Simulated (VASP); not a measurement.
# TlBiS₂: electron bands, by element

TlBiS₂, trigonal, space group R3̄m (No. 166), a = 4.104 Å and c = 21.872 Å. A TB-mBJ calculation by VASP (a plane-wave cutoff of 350 eV and 6 × 6 × 6 k-points). The size of the dots shows how much of each state lies on each element, as shares of the weight projected on atoms.

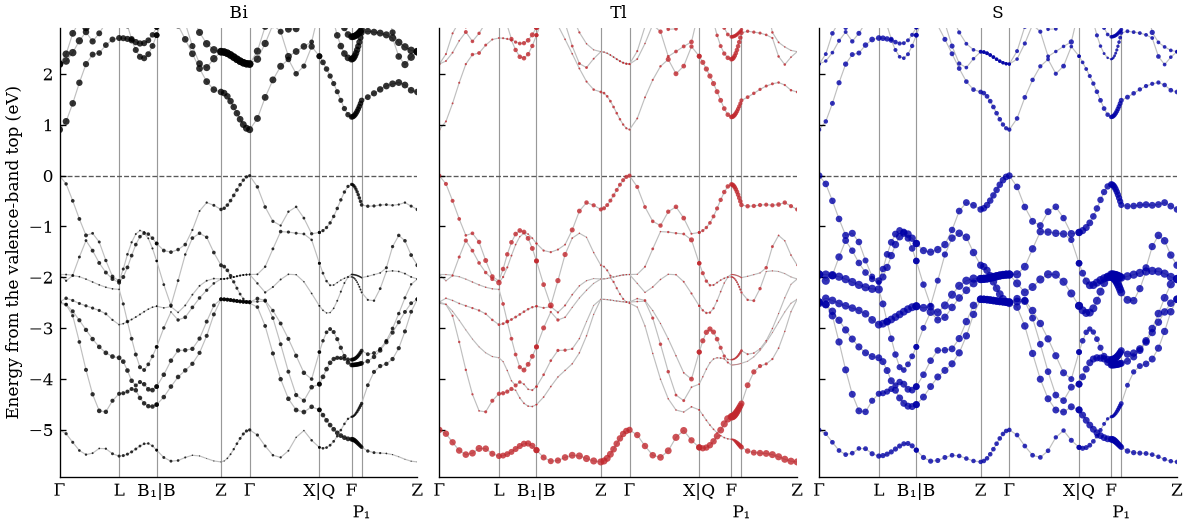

At the valence-band top, at Γ, 62 % of the weight lies on S, 24 % on Tl and 14 % on Bi. At the conduction-band bottom, at Γ, 69 % of the weight lies on Bi, 25 % on S and 6 % on Tl. Both band edges lie at Γ on this path. The smallest gap on the path, 0.91 eV, is a vertical one to within 0.01 eV. No spin–orbit coupling is included, which for Bi and Tl changes the bands noticeably.

Run time: 59 s on 8 MPI ranks of Intel Xeon 6975P-C (Granite Rapids), shared host (VASP, SCF and bands, TB-mBJ, TlBiS2, 4 atoms, k-mesh 6×6×6, cutoff 350 eV).
